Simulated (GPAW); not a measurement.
# AlP (P6_3mc): G0W0 with GPAW, start to end, part 2 of 2

How does a plane-wave GW calculation on AlP (P6_3mc) run from the first input to the gap?

GPAW 26.7.0; LDA and many-body steps on it, plane waves. Known limits of the many-body steps: not at the basis limit; coarse k mesh.

So far. Step 3 (Bands along the symmetry lines): The gap is 1.801 eV, as in the run before at this level. Step 4 (Empty states on the mesh, 3×3×2 mesh, 386 bands): On this mesh the gap is 2.091 eV. The earlier step found 1.801 eV, so this mesh misses an edge.

### Step 5. Screening and self-energy, 3×3×2 mesh, 175 bands, screening to 96 eV

Now the one-shot GW correction: screening in the RPA, then the self-energy of the levels asked for.

This step: G0W0 on LDA, plane waves, PAW.

run.py reads:

```python
import json
import numpy as np
from gpaw.mpi import world
from gpaw.response.g0w0 import G0W0

gw = G0W0('full.gpw',
    filename='gw',
    kpts=[0, 4],
    bands=(6, 10),
    ecut=96,
    nbands=175,
    integrate_gamma='WS',
    ppa=True)
gw.calculate()
res = {mode: {k: v for k, v in r.items() if k != 'sigma_eskwn'}
       for mode, r in gw.all_results.items()}

if world.rank == 0:
    with open('result.json', 'w') as f:
        json.dump(res, f, default=lambda x: x.tolist())
```

Run with:

```sh
> mpirun -n 4 gpaw python run.py
```

Numbers of over 12 decimals in the logs are rounded to 6 here.

The log of the run:

```text
Using integrator: PointIntegrator
FrequencyGridDescriptor(from 0.000+0.000j to 0.000+27.211j eV, 2 points)
Nonperiodic BCs:  [False False False]
Using integrator: PointIntegrator
FrequencyGridDescriptor(from 0.000+0.000j to 0.000+27.211j eV, 2 points)
Nonperiodic BCs:  [False False False]
  ___  _ _ _
 |   || | | |
 | | || | | |
 |__ ||_____|
 |___|

BZ k-points: Symmetries present (total): 6

  [... matrices ...]
18 k-points: 3 x 3 x 2 Monkhorst-Pack grid + [0.000000,0.000000,1/4]
6 k-points in the irreducible part of the Brillouin zone
       k-points in crystal coordinates                weights
   0:     0.00000000    0.00000000    0.00000000          1/18
   1:     0.00000000    0.00000000    0.50000000          1/18
   2:     0.33333333    0.00000000    0.00000000          6/18
   3:     0.33333333    0.00000000    0.50000000          6/18
   4:     0.33333333    0.33333333    0.00000000          2/18
   5:     0.33333333    0.33333333    0.50000000          2/18

Distributing spins, k-points and bands (1 x 2 x 4) over 4 processes
Number of blocks: 1

Quasi particle states:
k-points (IBZ indices): [0, 4]
Band range: (6, 10)
  [... matrices ...]
Computational parameters:
Plane wave cut-off: 96 eV
Number of bands: 175
Coulomb cutoff: None
Broadening: 0.1 eV

fxc modes: GW
Kernel: RPA
Using Godby-Needs plasmon-pole approximation:
  Fitting energy: i*E0, E0 = 1.000 Hartree
Summing all q:

Calculating screened Coulomb potential
No Coulomb truncation
FrequencyGridDescriptor(from 0.000+0.000j to 0.000+27.211j eV, 2 points)
Removing empty qpoint cache files...

Calculating chi0 body with:
    Ground state adapter containing:
    Number of spins: 1
    Number of kpoints: 18
    Number of irreducible kpoints: 6
    Number of completely occupied states: 8
    Number of partially occupied states: 8
    Occupied states memory: 1.5625 M / cpu

    Linear response parametrization:
    q_c: [0.0, 0.0, 0.0]
    Number of frequency points: 2
    Planewave cutoff: 96.0
    Number of bands: 175
    Number of planewaves: 161
    Broadening (eta): 1e-06
    comm.size: 4
    kncomm.size: 4
    blockcomm.size: 1

    Memory estimate of potentially large arrays:
        chi0_wGG: 0.791046 M / cpu
Integrating chi0 body.

Symmetries of q_c:
    Direct symmetries (Uq -> q): 6
    Indirect symmetries (TUq -> q): 6
In total 12 allowed symmetries.

  [... matrices ...]
6 groups of equivalent kpoints. 66.666667% reduction.

Integral kind: response function
Integrating chi0 head and wings.

Symmetries of q_c:
    Direct symmetries (Uq -> q): 6
    Indirect symmetries (TUq -> q): 6
In total 12 allowed symmetries.

  [... matrices ...]
6 groups of equivalent kpoints. 66.666667% reduction.

Integral kind: response function wings

Calculating chi0 body with:
    Ground state adapter containing:
    Number of spins: 1
    Number of kpoints: 18
    Number of irreducible kpoints: 6
    Number of completely occupied states: 8
    Number of partially occupied states: 8
    Occupied states memory: 1.5625 M / cpu

[... the further q-points ...]

Results:
f:      Occupation numbers
eps:     KS-eigenvalues [eV]
vxc:     KS vxc [eV]
exx:     Exact exchange [eV]
sigma:   Self-energies [eV]
dsigma:  Self-energy derivatives
Z:       Renormalization factors
qp:      QP-energies [eV]

k-point 0 (0): (0.000, 0.000, 0.000)                GW
band       f     eps     vxc     exx   sigma  dsigma       Z      qp
                                                                   GW
   6   1.000   4.117 -14.106 -16.153   1.497  -0.295   0.772   3.692
   7   1.000   4.117 -14.106 -16.153   1.497  -0.295   0.772   3.692
   8   0.000   6.378 -12.014  -7.229  -4.040  -0.268   0.789   6.966
   9   0.000   7.187 -13.597  -8.647  -4.182  -0.273   0.786   7.791

k-point 1 (4): (0.333, 0.333, 0.000)                GW
band       f     eps     vxc     exx   sigma  dsigma       Z      qp
                                                                   GW
   6   1.000   1.489 -12.363 -15.079   2.032  -0.311   0.763   0.967
   7   1.000   1.655 -12.416 -15.116   1.977  -0.309   0.764   1.103
   8   0.000   6.208  -9.030  -4.854  -3.794  -0.251   0.800   6.513
   9   0.000  10.132 -13.304  -7.613  -4.779  -0.303   0.768  10.833
```

Run time: 13 s. Hardware: 4 MPI ranks of Arm Neoverse V2, shared host; peak memory 1.1 GiB.

This step gave:

* G0W0 gap on the points computed: 2.821 eV
* least direct G0W0 gap on the computed points: 3.274 eV
* Z at the valence top: 0.7722
* Z at the conduction bottom: 0.7997
* starting gap on the mesh: 2.091 eV
* k of the valence top: 0, 0, 0
* k of the conduction bottom: 0.3333, 0.3333, 0

The gap on the mesh goes from 2.09 eV to 2.82 eV, a correction of +0.73 eV. The start differs from the 1.80 eV found before because the two sample other k points.

Limits: finite bands, cutoff and mesh; coarse k mesh. v1 is the top filled band, c1 the lowest empty one. The levels before and after the correction (eV, zero at the valence-band top of each column):

```csv
,conduction bottom,valence top
Kohn-Sham,2.09,0.00
G0W0,2.82,0.00
```

```csv
,level,energy (eV)
Kohn-Sham,Γ v2-v1,0.000
Kohn-Sham,Γ c1,2.261
Kohn-Sham,Γ c2,3.070
Kohn-Sham,(0.333 0.333 0) v2,-2.628
Kohn-Sham,(0.333 0.333 0) v1,-2.462
Kohn-Sham,(0.333 0.333 0) c1,2.091
Kohn-Sham,(0.333 0.333 0) c2,6.016
G0W0,Γ v2-v1,0.000
G0W0,Γ c1,3.274
G0W0,Γ c2,4.099
G0W0,(0.333 0.333 0) v2,-2.725
G0W0,(0.333 0.333 0) v1,-2.589
G0W0,(0.333 0.333 0) c1,2.821
G0W0,(0.333 0.333 0) c2,7.141
```

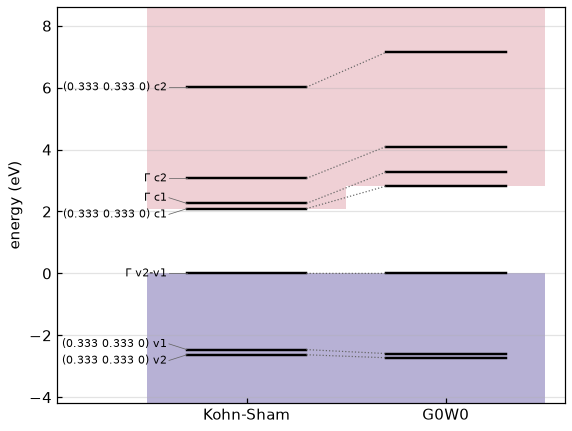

Levels before and after the correction. Shaded: valence and conduction bands.

### Step 6. Where the time went

Times are wall times on 4 MPI ranks of Arm Neoverse V2, shared host, good to a factor of about two.

```csv
step,time,share,memory (GiB)
ground state,4.4 s,11 %,0.64
bands along the symmetry lines,7.7 s,20 %,0.71
empty states on the mesh,13 s,34 %,1.5
screening and self-energy,13 s,35 %,1.1
```

### Step 7. Results

```json
{
 "LDA gap": "1.80 eV, indirect",
 "G0W0 gap on the mesh": "2.82 eV",
 "G0W0 gap over the zone (rigid shift)": "2.53 eV",
 "GW settings": "3×3×2 mesh, 175 bands, screening to 96 eV, Godby-Needs plasmon pole",
 "known limits": "not at the basis limit; coarse k mesh"
}
```

What this shows: G0W0 moves the gap on the mesh from 2.09 eV to 2.82 eV (+0.73 eV), with Z of 0.77 and 0.80 at the edges. The mesh misses the band edges by 0.29 eV in all; a rigid shift gives 2.53 eV for the zone. Only 2 of the mesh's irreducible points were corrected, so a valley elsewhere could overtake. Bands and cutoff are finite, so the gap is not at the basis limit. The miss can reach some tenths of an eV and take either sign; the mesh is an error of its own. These stock PAW sets were not made for GW. In the G0W0 run levels were corrected at 2 k points alone, so a gap called «on the mesh» is the least over those, and an edge elsewhere would be missed. A denser mesh or path gives a starting gap of 1.80 eV: the GW mesh misses a band edge, so its gaps are not the fundamental one. The 3×3×2 mesh is coarse for this cell, which bears on the long-range parts of exchange and screening.

[Paths, hosts, dates, memory and timing lines, banners, echoed tables and standing remarks are left out of the program output.]

[Logs are printed without paths, hosts, clocks, repeated set-up lines and the standing remarks that a program may print on its own settings, such as how far it seeks lower states.]

[Runs of the session that timed out or met a known fault of the program may be left out.]

[Hosts, paths, dates, database ids (printed as entryN), source tags and the programs' standing remarks are cut or masked in the printed files.]
